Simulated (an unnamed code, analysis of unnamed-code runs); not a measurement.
## V_H in monolayer CaHBr: energy, spin and levels

We look for the structure, spin, formation energy and gap states of neutral V_H in monolayer CaHBr. Model: a cell of 54 host atoms with 1 H taken out.

Program: the unnamed code. Level of theory: plane-wave PAW DFT, PBE, LDA and PBEsol; supercells relaxed in a periodic cell with vacuum, the primitive cell and the final single points with the Coulomb interaction cut along the normal. Results are calculated unless marked as measured.

## 1. Set-up

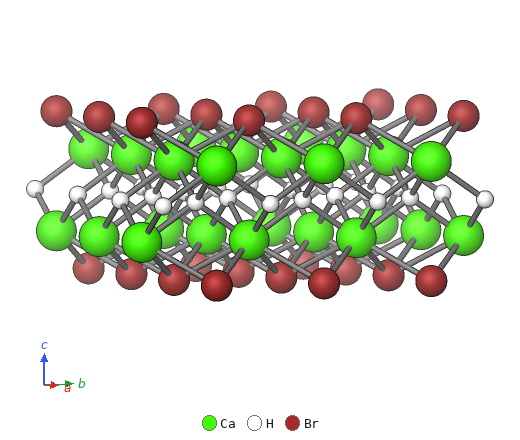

The cell as given, from the side, with the c axis up (calcium green, hydrogen white, bromine red). Some periodic images of atoms are drawn too.

The cell holds 53 atoms: 18 Ca, 17 H and 18 Br. Its edges and angles: a = 11.489 Å, b = 11.489 Å, c = 38.000 Å, α = 90.0°, β = 90.0°, γ = 90.0°. It derives from CaHBr (CaHBr monolayer (from P4/nmm)), repeated 3×3×1. Vacuum lies along c. Nearest the centre at fractional (0.500, 0.667, 0.500): Ca32 at 2.31 Å, Ca48 at 2.31 Å, Ca31 at 2.31 Å, Ca26 at 2.31 Å, H51 at 2.71 Å, H33 at 2.71 Å, H45 at 2.71 Å, H28 at 2.71 Å.

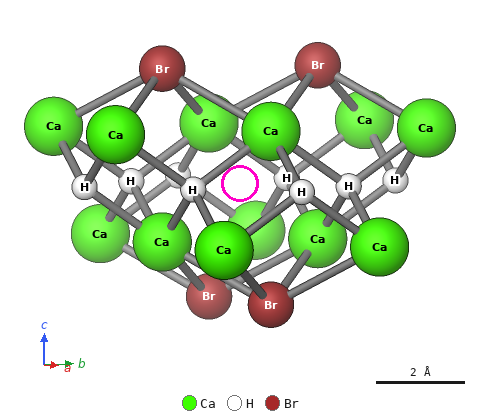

The atoms within 5 Å of the centre. A ring marks the centre wherever it is empty.

Structure file:

```xyz
53
Lattice="11.4891 0.0000 0.0000 0.0000 11.4891 0.0000 0.0000 0.0000 38.0000" Properties=species:S:1:pos:R:3
Ca    0.0000    0.0000   20.2971
Ca    1.9149    1.9149   17.7029
H     1.9149    0.0000   19.0000
H     0.0000    1.9149   19.0000
Br    1.9149    1.9149   21.6770
Br    0.0000    0.0000   16.3230
Ca    0.0000    3.8297   20.2971
Ca    1.9149    5.7446   17.7029
H     1.9149    3.8297   19.0000
H     0.0000    5.7446   19.0000
Br    1.9149    5.7446   21.6770
Br    0.0000    3.8297   16.3230
Ca    0.0000    7.6594   20.2971
Ca    1.9149    9.5743   17.7029
H     1.9149    7.6594   19.0000
H     0.0000    9.5743   19.0000
Br    1.9149    9.5743   21.6770
Br    0.0000    7.6594   16.3230
Ca    3.8297    0.0000   20.2971
Ca    5.7446    1.9149   17.7029
H     5.7446    0.0000   19.0000
H     3.8297    1.9149   19.0000
Br    5.7446    1.9149   21.6770
Br    3.8297    0.0000   16.3230
Ca    3.8297    3.8297   20.2971
Ca    5.7446    5.7446   17.7029
H     5.7446    3.8297   19.0000
H     3.8297    5.7446   19.0000
Br    5.7446    5.7446   21.6770
Br    3.8297    3.8297   16.3230
Ca    3.8297    7.6594   20.2971
Ca    5.7446    9.5743   17.7029
H     3.8297    9.5743   19.0000
Br    5.7446    9.5743   21.6770
Br    3.8297    7.6594   16.3230
Ca    7.6594    0.0000   20.2971
Ca    9.5743    1.9149   17.7029
H     9.5743    0.0000   19.0000
H     7.6594    1.9149   19.0000
Br    9.5743    1.9149   21.6770
Br    7.6594    0.0000   16.3230
Ca    7.6594    3.8297   20.2971
Ca    9.5743    5.7446   17.7029
H     9.5743    3.8297   19.0000
H     7.6594    5.7446   19.0000
Br    9.5743    5.7446   21.6770
Br    7.6594    3.8297   16.3230
Ca    7.6594    7.6594   20.2971
Ca    9.5743    9.5743   17.7029
H     9.5743    7.6594   19.0000
H     7.6594    9.5743   19.0000
Br    9.5743    9.5743   21.6770
Br    7.6594    7.6594   16.3230
```

The cell's shortest repeat is 11.5 Å.

## 2. The perfect sheet

One layer is cut from the bulk crystal and relaxed, atoms and in-plane cell, with the Coulomb interaction cut along the normal so that the layer doesn't feel its images.

Contents of cell/input.yaml:

```yaml
crystal:
  lattice:
    - [3.858, 0.0, 0.0]
    - [0.0, 3.858, 0.0]
    - [0.0, 0.0, 29.22126]
  atoms:
    - { symbol: Ca, position: [0.0, 0.0, 0.5379019] }
    - { symbol: Ca, position: [0.5, 0.5, 0.4620981] }
    - { symbol: H, position: [0.5, 0.0, 0.5] }
    - { symbol: H, position: [0.0, 0.5, 0.5] }
    - { symbol: Br, position: [0.5, 0.5, 0.5893401] }
    - { symbol: Br, position: [0.0, 0.0, 0.4106599] }
  periodic: [true, true, false]
basis:
  ecutwfc: 420
  xc_grid: 2
hamiltonian:
  xc: pbe
kpoints:
  mp_grid: { grid: [9, 9, 1] }
scf:
  occupations: { method: fermi_dirac, width: 0.02 }
  max_iter: 100
relax:
  f_tol: 0.005
  max_steps: 60
  cell: {}
output:
  forces: true
checkpoint:
  write: "../cell.run"
  compress: false
  write_wavefunctions: false
  write_every: 100000
```

Run with:

```
> dft run input.yaml --threads 4 --pin off --max-ram 10362MiB --backend cpu --events-out ev --progress --plain --runs-dir out
```

Numbers of over 12 decimals in the logs are rounded to 6 here.

The program printed:

```text
[... repeated set-up lines and file paths are left out, and long positions are rounded to six places ...]
Warning: crystal.periodic: the lattice vector that does not repeat stood 0.000° off the slab's normal, 29.221 Å along it as the deck builds it. [...]
crystal.periodic: the lattice vector that does not repeat stood 0.000° off the slab's normal, 29.221 Å along it as the deck builds it. [...]
Engine: dft, aarch64-unknown-linux-gnu
Pseudopotentials: kind: paw
Pseudopotential: Ca, paw, valence charge 10, recommended cutoff 420 eV (normal), Ca.paw
Pseudopotential: H, paw, valence charge 1, recommended cutoff 420 eV (normal), H.paw
Pseudopotential: Br, paw, valence charge 7, recommended cutoff 420 eV (normal), Br.paw
Functional definition: PBE
  parameter kappa = 0.804
  parameter beta = 0.066725
  exchange = pbe_x(kappa = kappa, mu = beta*pi^2/3)
  correlation = pbe_c(beta = beta)
Crystal: 6 atoms, lattice volume = 509.671 Å³
Basis set: ecut = 420 eV, 10043 PW (Γ), exchange–correlation on 54×54×480 points (8 copies of the dense FFT grid, shifted against one another)
Bands: 24, of which v1, the nominal top of the filled ones, is band 18 counted from 1 (17 counted from 0)
Symmetry: 16 space group operations
Space group: P4/nmm (ITA 129), of the structure as read, at distance tolerance 8.0e-5 Å
k-points: 15 of 81
Non-local potential: Ca, projectors of the file, l = 0: 3, l = 1: 2, l = 2: 2
Non-local potential: H, projectors of the file, l = 0: 2, l = 1: 1
Non-local potential: Br, projectors of the file, l = 0: 2, l = 1: 2, l = 2: 2
PAW form: soft (Blöchl's): semilocal exchange-correlation on the pseudo side does not see the compensation charge
PAW one-centre angular grid: Ca, 110 points (default); XC on 64 Gauss nodes
PAW one-centre angular grid: H, 110 points (default); XC on 64 Gauss nodes
PAW one-centre angular grid: Br, 110 points (default); XC on 64 Gauss nodes
Initial density: superposition of atomic densities (neutral atoms: chi_scale 0, normalization atom), corrected by the library's trained network
Initial wavefunctions: pseudopotential atomic-orbital guess
Functional: x = pbe(κ = 0.804, μ = 0.219515), c = pbe(β = 0.066725)
SCF iter   1: F=—  HF=-9239.692435 eV  |F-HF|=—  |Δ(HF+E_count)|=         —  Δρ=5.28e-4  dr2=1.29e-3  ethr=1.77e-3  ⟨swp⟩=24.4  Hψ=4381  notcnv=0
preconditioner: auto → Resta (q_TF=auto, 1.754 Å⁻¹)  ε∞=1.7  [insulator: Δε(μ)=4.559 eV  Ē_g=9.119 eV  σ=0.020 eV  W_gap=1.00  n_scr=46 (ndim 8)  ℏωp=7.4 eV  f_vac=0.738  D(μ)=0.00/eV (n_scr^D=0)  ε∞_Penn≈1.7  vacuum switching on, ρ_ref=6.0e-3 e/Å³]
SCF iter   2: F=—  HF=-9239.694053 eV  |F-HF|=—  |Δ(HF+E_count)|=   1.62e-3  Δρ=2.48e-4  dr2=2.12e-4  ethr=3.58e-6  ⟨swp⟩=3.9  Hψ=1084  notcnv=0  defer=23
[...]
relax step   5: F+E_penalty+E_count = -9239.88227025 eV  Δ(F+E_penalty+E_count) = -3.422e-4 eV  max|allowed force component| = 7.491e-3 eV/Å  Δτ_max = 0.0018 Å  P = -0.046 N/m  Ω = 502.575 Å³  energy of the carried Pulay correction = +4.336e-4 eV  fix = [c, alpha, beta]  reactions: c +0.000 N/m  (5 SCF iters, dr2 threshold 2.83e-8 eV, accepted)
[...]
relax step   7: F+E_penalty+E_count = -9239.88191175 eV  Δ(F+E_penalty+E_count) = +4.108e-4 eV  max|allowed force component| = 1.252e-4 eV/Å  Δτ_max = 0.0000 Å  P = -0.006 N/m  Ω = 502.222 Å³  fix = [c, alpha, beta]  reactions: c +0.000 N/m  stress off target by 5.67e-3 N/m on what of the cell is left free  SCF on the basis re-selected at this cell (its energy is not comparable with the rows above)  (6 SCF iters)
basis re-selected at this cell: Δ(F+E_penalty+E_count) = +4.108e-4 eV, ΔP = -0.003 N/m vs the last step (what re-selecting the basis moved, of the pressure what is left beyond the Pulay correction that the steps carried, after the strain that the cell walked [...]
SCF converged after 6 iterations
Free energy (F): -9239.881912 eV
Harris-Foulkes:  -9239.881912 eV  (|F-HF|=9.09e-12)
Internal energy: -9239.881912 eV  (E = F + TS)
E sigma→0 (E₀):  -9239.881912 eV
Fermi energy:    -4.728091 eV
--- Per-component energies (eV) ---
  E_band       = -714.877536
  E_kinetic    = 851.267100
  E_local      = -51944.327522  (includes V_loc(G=0)·N_el)
  E_nonlocal   = 270.127856
  E_hartree    = 25418.480574
  E_xc         = -823.657644
  E_vxc        = -575.585818  (∫ρ·V_xc dr)
  E_paw        = -6210.796060  (= ΣΔE_a)
  E_vpaw       = -153.317890  (= ΣTr[D̂ρ^β])
  E_aug_tail   = -0.002470  (compensation charges beyond the density's cutoff)
  E_ewald      = 23199.026254
  E_smearing   = -0.000000  (= −TS)
  E_closure    = -0.000000  (closes the sum)
  Σ components = -9239.881912   (vs F -9239.881912, Δ=0.00e0)
--- Forces (eV/Å), atoms counted from 1 ---
  atom   1  Ca     0.00000000     0.00000000     0.00003535
  atom   2  Ca     0.00000000     0.00000000    -0.00003535
  atom   3  H      0.00000000     0.00000000     0.00000000
  atom   4  H      0.00000000     0.00000000     0.00000000
  atom   5  Br     0.00000000     0.00000000    -0.00012517
  atom   6  Br     0.00000000     0.00000000     0.00012517
  max |Σ_I F_I| component: 0.00e0 eV/Å
--- 2D stress c σ (N/m, compression-positive) ---
       -0.005672       0.000000       0.000000
        0.000000      -0.005672       0.000000
        0.000000       0.000000       0.000000
  P = ½ c Tr σ = -0.0057 N/m
--- Relaxed structure (6 steps of the walk, 6 accepted, 1 SCFs on fresh bases) ---
  F+E_penalty+E_count = -9239.88191175 eV   max|allowed force component| = 1.252e-4 eV/Å   (the final SCF, on the basis selected at the relaxed cell)
  cell:  # Å, volume = 502.2223 Å³
    - [3.829703, 0, 0.0]
    - [0, 3.829703, 0.0]
    - [0.0, 0.0, 34.242521162104]
  atoms:
    - { symbol: Ca, position: [0, 0, 0.464561] }
    - { symbol: Ca, position: [0.5, 0.5, 0.388801] }
    - { symbol: H, position: [0.5, 0, 0.426681] }
    - { symbol: H, position: [0, 0.5, 0.426681] }
    - { symbol: Br, position: [0.5, 0.5, 0.504858] }
    - { symbol: Br, position: [0, 0, 0.348504] }
```

Elapsed: 19 s, on 4 threads of Arm Neoverse V1, shared host; peak memory 0.79 GiB.

The in-plane vectors went from 3.858 and 3.858 Å, as in the bulk, to 3.830 and 3.830 Å; the layer is 5.35 Å thick between its outer atoms.

## 3. Does the sheet stay flat and symmetric?

The defect-free supercell is relaxed from atoms displaced by 0.08 Å at random. A buckling or a charge-density wave of the sheet itself would otherwise be counted to the defect.

Contents of pristine.relax/input.yaml:

```yaml
crystal:
  lattice:
    - [11.4891102675, 0.0, 0.0]
    - [0.0, 11.4891102675, 0.0]
    - [0.0, 0.0, 17.0]
  atoms:
    - { symbol: Ca, position: [0.0, 0.0, 0.5762996164] }
    - { symbol: Ca, position: [0.1666666667, 0.1666666667, 0.4237003836] }
    - { symbol: H, position: [0.1666666667, 0.0, 0.5] }
    - { symbol: H, position: [0.0, 0.1666666667, 0.5] }
[... 44 atom lines left out ...]
    - { symbol: Ca, position: [0.6666666667, 0.6666666667, 0.5762996164] }
    - { symbol: Ca, position: [0.8333333333, 0.8333333333, 0.4237003836] }
    - { symbol: H, position: [0.8333333333, 0.6666666667, 0.5] }
    - { symbol: H, position: [0.6666666667, 0.8333333333, 0.5] }
    - { symbol: Br, position: [0.8333333333, 0.8333333333, 0.6574693043] }
    - { symbol: Br, position: [0.6666666667, 0.6666666667, 0.3425306957] }
basis:
  ecutwfc: 420
  xc_grid: 2
hamiltonian:
  xc: pbe
kpoints:
  mp_grid: { grid: [1, 1, 1] }
scf:
  occupations: { method: fermi_dirac, width: 0.01 }
  max_iter: 100
output:
  forces: true
relax:
  f_tol: 0.015
  max_steps: 100
  random_displacement: { amplitude: 0.08, seed: 8716 }
```

The program printed:

```text
[...]
Crystal: 54 atoms, lattice volume = 2243.994 Å³
Basis set: ecut = 420 eV, 43817 PW (Γ), exchange–correlation on 160×160×240 points (8 copies of the dense FFT grid, shifted against one another)
Bands: 216, of which v1, the nominal top of the filled ones, is band 162 counted from 1 (161 counted from 0)
Symmetry: 1 space group operations
k-points: 1
[...]
SCF iter   1: F=—  HF=-83157.807454 eV  |F-HF|=—  |Δ(HF+E_count)|=         —  Δρ=7.51e-4  dr2=1.14e-2  ethr=1.77e-3  ⟨swp⟩=12.0  Hψ=1321  notcnv=0  defer=23
[...]
SCF iter   6: F=-83157.838648 eV  HF=-83157.838648 eV  |F-HF|=1.36e-7  |Δ(HF+E_count)|=   1.42e-6  Δρ=2.25e-6  dr2=1.11e-7  ethr=1.10e-9  ⟨swp⟩=2.0  Hψ=638  notcnv=0
SCF 1 converged in 6 iterations: F = -83157.838648 eV  dr2 = 1.11e-7
[...]
- { symbol: Br, position: [0.000444, 0.666012, 0.343059] }
    - { symbol: Ca, position: [0.333745, -0.000635, 0.576444] }
    - { symbol: Ca, position: [0.500406, 0.166040, 0.423776] }
    - { symbol: H, position: [0.500400, -0.000620, 0.500113] }
    - { symbol: H, position: [0.333753, 0.166025, 0.500108] }
    - { symbol: Br, position: [0.500427, 0.166009, 0.657148] }
    - { symbol: Br, position: [0.333748, -0.000605, 0.343055] }
[...]
- { symbol: Ca, position: [0.667110, 0.332656, 0.576433] }
    - { symbol: Ca, position: [0.833759, 0.499346, 0.423779] }
    - { symbol: H, position: [0.833751, 0.332658, 0.500102] }
    - { symbol: H, position: [0.667107, 0.499338, 0.500116] }
    - { symbol: Br, position: [0.833803, 0.499298, 0.657154] }
    - { symbol: Br, position: [0.667118, 0.332709, 0.343069] }
    - { symbol: Ca, position: [0.667101, 0.666000, 0.576448] }
    - { symbol: Ca, position: [0.833741, 0.832665, 0.423795] }
    - { symbol: H, position: [0.833743, 0.665981, 0.500096] }
    - { symbol: H, position: [0.667080, 0.832701, 0.500122] }
    - { symbol: Br, position: [0.833754, 0.832630, 0.657144] }
    - { symbol: Br, position: [0.667097, 0.666053, 0.343058] }
[key lines of the parts left out:]
SCF converged after 5 iterations
Free energy (F): -83158.481763 eV
Fermi energy:    0.435158 eV
```

It took 34 s on 4 threads; peak memory 1.8 GiB; 2.2 min of CPU time.

At the zone centre alone the symmetric supercell lies within 9 meV an atom of the primitive cell's dense mesh.

It ends 0.002 eV below the symmetric cell, so the symmetric sheet is kept as the host.

## 4. Band edges against the vacuum level

With the interaction cut along the normal, the potential far from the sheet is the zero of energy, so band edges and defect states of different cells share one scale, as long as a cell has no dipole along the normal.

Contents of host/input.yaml:

```yaml
crystal:
  lattice:
    - [3.8297034225, 0.0, 0.0]
    - [0.0, 3.8297034225, 0.0]
    - [0.0, 0.0, 38.0]
  atoms:
    - { symbol: Ca, position: [0.0, 0.0, 0.5341340389] }
    - { symbol: Ca, position: [0.5, 0.5, 0.4658659611] }
    - { symbol: H, position: [0.5, 0.0, 0.5] }
    - { symbol: H, position: [0.0, 0.5, 0.5] }
    - { symbol: Br, position: [0.5, 0.5, 0.570446794] }
    - { symbol: Br, position: [0.0, 0.0, 0.429553206] }
  periodic: [true, true, false]
basis:
  ecutwfc: 420
  xc_grid: 2
hamiltonian:
  xc: pbe
kpoints:
  mp_grid: { grid: [3, 3, 1] }
  band_path: { path: [VBM, CBM], npoints: 1 }
scf:
  occupations: { method: fixed }
  max_iter: 100
output:
  forces: true
  eigenvalues: true
  write_potential: true
  volumetric_format: npy
```

The program printed:

```text
[...]
Crystal: 6 atoms, lattice volume = 557.332 Å³
Basis set: ecut = 420 eV, 10887 PW (Γ), exchange–correlation on 54×54×512 points (8 copies of the dense FFT grid, shifted against one another)
Bands: 24, of which v1, the nominal top of the filled ones, is band 18 counted from 1 (17 counted from 0)
Symmetry: 16 space group operations
[...]
k-points: 3 of 9
[...]
SCF iter   1: F=—  HF=-9239.829533 eV  |F-HF|=—  |Δ(HF+E_count)|=         —  Δρ=4.70e-4  dr2=7.98e-4  ethr=1.77e-3  ⟨swp⟩=10.3  Hψ=533  notcnv=0  defer=11
[...]
SCF iter   6: F=-9239.831145 eV  HF=-9239.831145 eV  |F-HF|=5.86e-8  |Δ(HF+E_count)|=   2.21e-7  Δρ=1.30e-6  dr2=9.12e-9  ethr=2.78e-10  ⟨swp⟩=42.0  Hψ=1195  notcnv=0
SCF 1 converged in 6 iterations: F = -9239.831145 eV  dr2 = 9.12e-9
[...]
NSCF: frozen V_eff on 10 k-points
[...]
WARN: The output density's exchange-correlation potential varies sharply where the density is thin. Do not read a vacuum level from v_tot or v_xc, or from such a field of the output density. [...]
SCF converged after 6 iterations
Free energy (F): -9239.831145 eV
[...]
Internal energy: -9239.831145 eV  (E = F + TS)
E sigma→0 (E₀):  -9239.831145 eV
Fermi energy:    -6.860565 eV
[...]
--- Forces (eV/Å), atoms counted from 1 ---
  atom   1  Ca     0.00000000     0.00000000     0.02065717
  atom   2  Ca    -0.00000000     0.00000000    -0.02065717
  atom   3  H      0.00000000     0.00000000    -0.00000000
  atom   4  H      0.00000000     0.00000000     0.00000000
  atom   5  Br     0.00000000     0.00000000    -0.02262347
  atom   6  Br    -0.00000000     0.00000000     0.02262347
  max |Σ_I F_I| component: 6.94e-18 eV/Å
--- Band table (eV) ---
[...]
[... further k-points left out ...]
```

The job ended after 5.4 s (4 threads; peak memory 0.6 GiB).

The band edges were searched for over the zone, on the density of this mesh. The valence top lies 6.85 eV and the conduction bottom 2.63 eV below the vacuum level: a gap of 4.22 eV.

(Part 1 of 3 ends here.)

[Logs are printed without paths, hosts, clocks, repeated set-up lines and the standing remarks that a program may print on its own settings, such as how far it seeks lower states.]

[Hosts, paths, dates, database ids (printed as entryN), source tags and the programs' standing remarks are cut or masked in the printed files.]

[Maps of the electrostatic potential energy from the unnamed code leave out the sawtooth potential of an applied field or a dipole correction, so their vacuum need not be flat.]
